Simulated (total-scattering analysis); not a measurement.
# S(Q) of liquid Zn₅₀S₂₅Se₂₅

800 atoms of liquid Zn₅₀S₂₅Se₂₅ at 1800 K were simulated by classical molecular dynamics, Stillinger-Weber II-VI potential (Zhou et al., Phys. Rev. B 88, 085309 (2013)). The density is 4.56 g/cm³, the mean pressure 2.3 GPa at fixed volume. All curves are averages over 8.4 ps. How it was made: 800 atoms placed at random at 4.56 g/cm³, melted at 2600 K for 8 ps, cooled at 50 K/ps. Whether it lies above its melting point isn't tested.

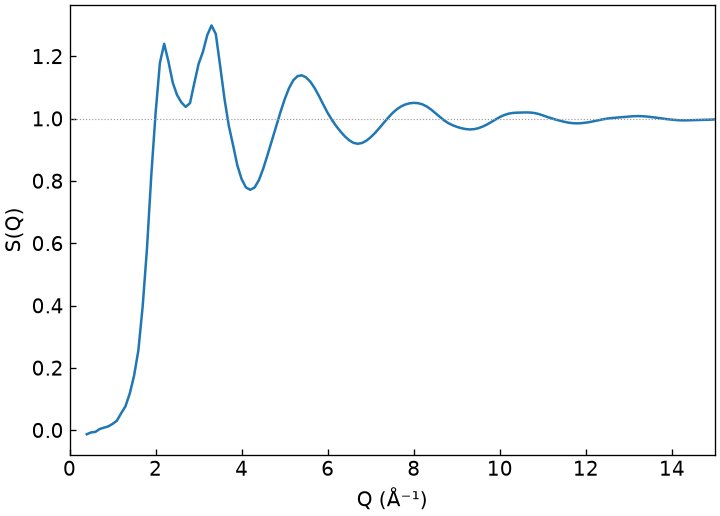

S(Q) has its highest peak at Q = 3.32 Å⁻¹, where it reaches about 1.3. The neutron curve nearly falls on the X-ray one that is drawn, because the pairs have nearly the same weights for both. A smaller peak comes before it, at 2.2 Å⁻¹. Another peak follows at 5.4 Å⁻¹.

Cost of the run (LAMMPS, dynamics of 91800 steps in all, Zn2SeS, 800 atoms): 1.9 min of wall time on 1 thread of AMD EPYC 9R45 (Zen 5), shared host.
